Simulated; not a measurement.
# Reflectivity of KF

Carobbiite (KF), cubic, space group Fm3̄m (No. 225), a = 5.344 Å. The program computed the response with PBE, for independent particles, on a mesh of 16 × 16 × 16 k-points, with Gaussian lines of 0.25 eV full width. The curve follows from the dielectric function.

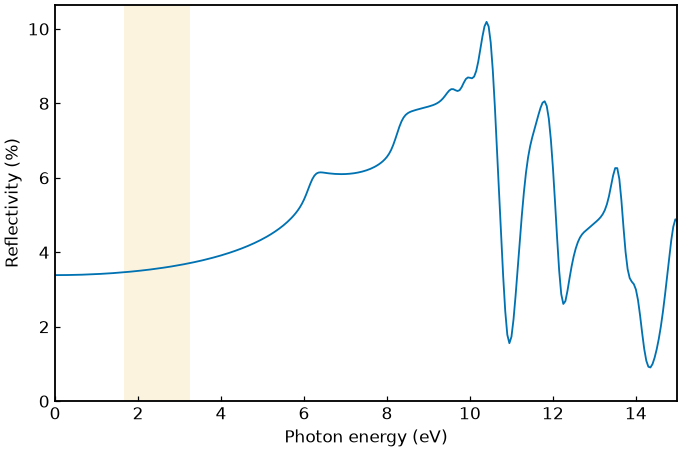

At normal incidence a surface in air reflects 3.5 % of light of 2.0 eV. In the range shown reflectivity peaks at 10.4 eV with 10 %. Visible light is shaded. All of it lies below the calculated gap, so a perfect crystal would be colourless at this level.

Excitons, which would raise the index near the gap, are left out. Local fields are left out too. Since PBE tends to underestimate gaps, a measured index is probably lower.

Cost of the run (SCF and optical response, PBE, KF, 2 atoms, k-mesh 7×7×7, cutoff 420 eV, dense mesh 16×16×16): 5.8 s of wall time on 4 threads of Arm Neoverse V2, shared host.
